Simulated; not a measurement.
## HfOs: field-gradient calculation

The run: field-gradient calculation of HfOs (P4/mmm, 2 atoms in the cell). Method and program: DFT, PBE, PAW with the program's default frozen-core files, scalar-relativistic, no spin polarisation.

The structure derives from an entry of the Crystallography Open Database. It belongs to a series of runs on one base structure; here: x and y stretched by +1.5 %, z held, PAW files.

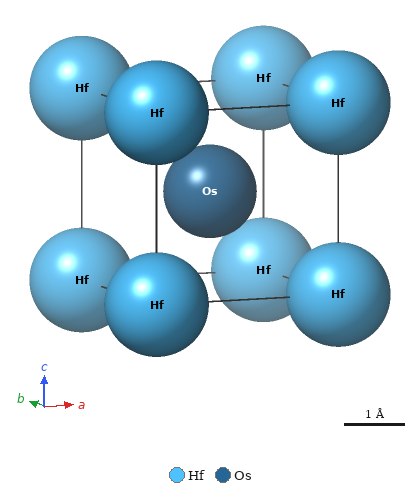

Fig. 1: The structure as given in the input (spheres-only view of the cell of the calculation, seen slightly off an axis). An atom can appear more than once, as a periodic image.

**Results in brief**

```tsv
quantity	value
outcome	converged
space group (tolerance 0.01 Å)	P4/mmm (123)
electrons treated	42
free energy	−27107.2181 eV
Fermi energy	23.079 eV
pressure	−2.31 GPa
field gradient V_zz (10²¹ V/m²)	Hf 0.23, Os −4.36
largest force (length of the vector)	under 0.001 eV/Å
hardware	1 thread of Intel Xeon (Granite Rapids), 32 GiB of memory available, shared host
wall time	4.3 s
peak memory	0.51 GiB
```

The program warns: the field gradients leave out spin–orbit coupling. Spin–orbit coupling is left out, which matters for Hf and Os.

**The input**
```yaml
crystal:
  lattice:
    - [3.287585, 0.0, 0.0]
    - [0.0, 3.287585, 0.0]
    - [0.0, 0.0, 3.239]
  atoms:
    - { symbol: Hf, position: [0.0, 0.0, 0.0] }
    - { symbol: Os, position: [0.5, 0.5, 0.5] }
kpoints:
  mp_grid: { grid: [10, 10, 10] }
scf:
  occupations: { method: fermi_dirac, width: 0.05 }
hamiltonian:
  xc: pbe
  pseudopotentials: { kind: paw }
output:
  forces: true
  stress: true
  eigenvalues: true
  efg: { contact_densities: true }
```

Launched with:
```bash
dft run input.yaml --threads 1 --pin off --max-ram 2048MiB --backend cpu --events-out ev --progress --plain --runs-dir out
```

**Output**
```
Hf, Os: output.efg is read without spin–orbit coupling, which moves field gradients at and beside such atoms by some per cent and up to a factor of two; PAW files take it under magnetization.noncollinear and magnetization.spin_orbit
Engine: dft, x86_64-unknown-linux-gnu
Pseudopotentials: kind: paw
Pseudopotential: Hf, paw, valence charge 26, recommended cutoff 420 eV (normal), Hf.paw
Pseudopotential: Os, paw, valence charge 16, recommended cutoff 420 eV (normal), Os.paw
Functional definition: PBE
  parameter kappa = 0.804
  parameter beta = 0.06672455060314922
  exchange = pbe_x(kappa = kappa, mu = beta*pi^2/3)
  correlation = pbe_c(beta = beta)
Crystal: 2 atoms, lattice volume = 35.008 Å³
Basis set: ecut = 420 eV, 723 PW (Γ), exchange–correlation on 48×48×48 points (8 copies of the dense FFT grid, shifted against one another)
Bands: 26, of which v1, the nominal top of the filled ones, is band 21 counted from 1 (20 counted from 0)
Symmetry: 16 space group operations
Space group: P4/mmm (ITA 123), of the structure as read, at distance tolerance 3.3e-5 Å
k-points: 126 of 1000
Non-local potential: Hf, projectors of the file, l = 0: 3, l = 1: 2, l = 2: 2, l = 3: 3
Non-local potential: Os, projectors of the file, l = 0: 3, l = 1: 2, l = 2: 2, l = 3: 1
PAW form: soft (Blöchl's): semilocal exchange-correlation on the pseudo side does not see the compensation charge
PAW one-centre angular grid: Hf, 590 points (default); XC on 64 Gauss nodes
PAW one-centre angular grid: Os, 590 points (default); XC on 64 Gauss nodes
Initial density: superposition of atomic densities (neutral atoms: chi_scale 0, normalization atom), corrected by the library's trained network
Initial wavefunctions: pseudopotential atomic-orbital guess
Functional: x = pbe(κ = 0.804, μ = 0.2195149727645171), c = pbe(β = 0.06672455060314922)
SCF iter   1: F=—  HF=-27107.221038 eV  |F-HF|=—  |Δ(HF+E_count)|=         —  Δρ=5.37e-3  dr2=2.09e-2  ethr=1.77e-3  ⟨swp⟩=5.1  Hψ=11865  notcnv=0
preconditioner: auto → Kerker (q_TF=auto, 2.812 Å⁻¹)  [metal: Δε(μ)=0.027 eV  Ē_g=15.088 eV  σ=0.050 eV  W_gap=0.13  n_scr=18 (ndim 8)  ℏωp=35.5 eV  f_vac=0.000  D(μ)=0.46/eV (n_scr^D=0)]
SCF iter   2: F=—  HF=-27107.219362 eV  |F-HF|=—  |Δ(HF+E_count)|=   1.68e-3  Δρ=3.16e-3  dr2=7.48e-3  ethr=4.97e-5  ⟨swp⟩=1.1  Hψ=4301  notcnv=0
SCF iter   3: F=—  HF=-27107.218476 eV  |F-HF|=—  |Δ(HF+E_count)|=   8.86e-4  Δρ=7.47e-4  dr2=3.20e-4  ethr=1.78e-5  ⟨swp⟩=2.0  Hψ=4518  notcnv=0  defer=1
SCF iter   4: F=—  HF=-27107.218125 eV  |F-HF|=—  |Δ(HF+E_count)|=   3.51e-4  Δρ=4.28e-4  dr2=6.33e-5  ethr=7.61e-7  ⟨swp⟩=2.1  Hψ=5732  notcnv=0  defer=1
SCF iter   5: F=—  HF=-27107.218110 eV  |F-HF|=—  |Δ(HF+E_count)|=   1.54e-5  Δρ=1.19e-4  dr2=2.54e-6  ethr=1.51e-7  ⟨swp⟩=2.0  Hψ=5780  notcnv=0  defer=1
SCF iter   6: F=-27107.218107 eV  HF=-27107.218107 eV  |F-HF|=3.28e-8  |Δ(HF+E_count)|=   2.49e-6  Δρ=1.49e-5  dr2=5.19e-8  ethr=2.38e-10  ⟨swp⟩=4.6  Hψ=16081  notcnv=0
SCF 1 converged in 6 iterations: F = -27107.218107 eV  dr2 = 5.19e-8
  greatest PAW one-centre occupation: 1.000 electrons in one spin orbital (limit 2), on the Os atom at site 1 (counted from 0), in its partial waves of l = 0
```

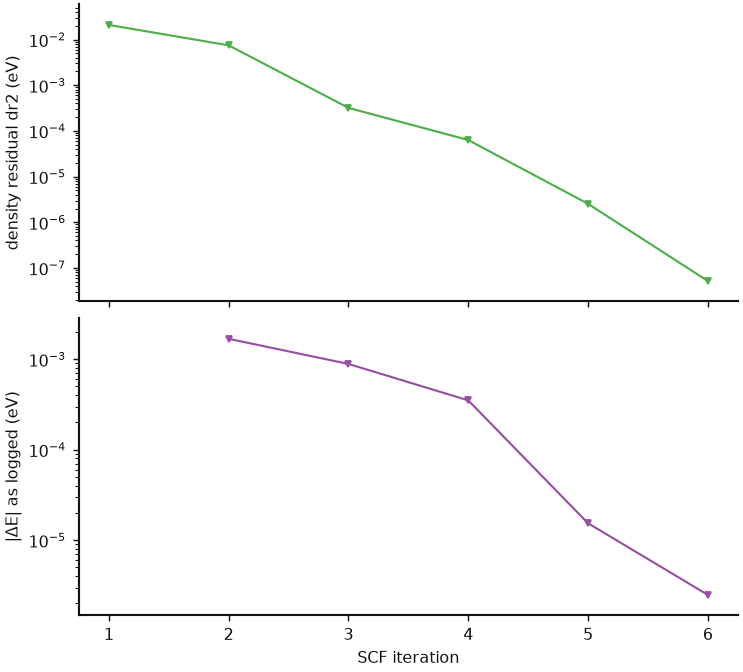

Fig. 2: Convergence of the self-consistent field: density residual dr2 and size of the energy change against the SCF iteration. The residual falls at every step.

```
SCF converged after 6 iterations
Free energy (F): -27107.218107 eV
Harris-Foulkes:  -27107.218107 eV  (|F-HF|=3.28e-8)
Internal energy: -27107.214635 eV  (E = F + TS)
E sigma→0 (E₀):  -27107.216371 eV
Entropy (-TS):   -0.003472 eV (-1.736 meV/atom)
Fermi energy:    23.079365 eV
--- Per-component energies (eV) ---
  E_band       = 12.803317
  E_kinetic    = 986.435812
  E_local      = -5715.914287  (includes V_loc(G=0)·N_el)
  E_nonlocal   = -1245.654137
  E_hartree    = 2663.743865
  E_xc         = -567.261049
  E_vxc        = -550.792876  (∫ρ·V_xc dr)
  E_paw        = -15940.204382  (= ΣΔE_a)
  E_vpaw       = 1211.251598  (= ΣTr[D̂ρ^β])
  E_aug_tail   = -0.000070  (compensation charges beyond the density's cutoff)
  E_ewald      = -7288.360388
  E_smearing   = -0.003472  (= −TS)
  E_closure    = -0.000000  (closes the sum)
  Σ components = -27107.218107   (vs F -27107.218107, Δ=0.00e0)
--- Forces (eV/Å), atoms counted from 1 ---
  atom   1  Hf    -0.00000000    -0.00000000     0.00000000
  atom   2  Os     0.00000000     0.00000000     0.00000000
  max |Σ_I F_I| component: 8.91e-29 eV/Å
--- Stress (GPa, compression-positive) ---
       -3.680344       0.000000       0.000000
        0.000000      -3.680344       0.000000
        0.000000       0.000000       0.435529
  P = ⅓ Tr σ = -2.3084 GPa (-23.084 kbar)
--- PAW observables at the nuclei: V_zz in 10²¹ V/m², potentials from the cell's mean, atoms counted from 1 ---
  atom   1  Hf V_zz =    +0.232328   η = 0.0000   by run symmetry: allowed
            electrostatic potential = -14189.355949 V   contact ρ = 7528656.367000 e/Å³
  atom   2  Os V_zz =    -4.361850   η = 0.0000   by run symmetry: allowed
            electrostatic potential = -15463.591548 V   contact ρ = 10311555.208707 e/Å³
--- Band table (eV; the first three rows and the last of 126) ---
  k-point 0: bands = ["-62.9075", "-38.8230", "-22.3321", "-22.3321", "-22.3015", "-7.3834", "-7.3834", "-7.3673", "11.2490", "11.2490", "11.2505", "11.2590", "11.2590", "11.2603", "11.2723", "14.1716", "17.8989", "17.9388", "21.3969", "21.5453", "21.5453", "25.3673", "25.5886", "28.8810", "28.8810", "28.9001"]
  k-point 1: bands = ["-62.9072", "-38.8216", "-22.3311", "-22.3311", "-22.3092", "-7.4066", "-7.3822", "-7.3822", "11.2480", "11.2505", "11.2505", "11.2561", "11.2592", "11.2592", "11.2705", "14.3978", "18.0070", "18.1058", "21.4690", "21.5047", "21.5047", "25.2966", "25.4729", "27.7966", "27.7966", "28.7234"]
  k-point 2: bands = ["-62.9066", "-38.8180", "-22.3294", "-22.3285", "-22.3285", "-7.5081", "-7.3791", "-7.3791", "11.2414", "11.2454", "11.2521", "11.2521", "11.2622", "11.2622", "11.2660", "15.0480", "18.3220", "18.5357", "21.4111", "21.4111", "21.6707", "24.5379", "25.6470", "26.3929", "26.3929", "28.2596"]
  k-point 125: bands = ["-62.9009", "-38.7820", "-22.3884", "-22.3884", "-22.3728", "-7.6891", "-7.6530", "-7.6530", "11.2415", "11.2431", "11.2455", "11.2455", "11.2737", "11.2755", "11.2755", "19.8698", "19.8698", "19.9221", "21.0209", "21.0209", "21.1254", "23.5591", "23.6744", "27.1128", "29.0981", "29.2264"]
```
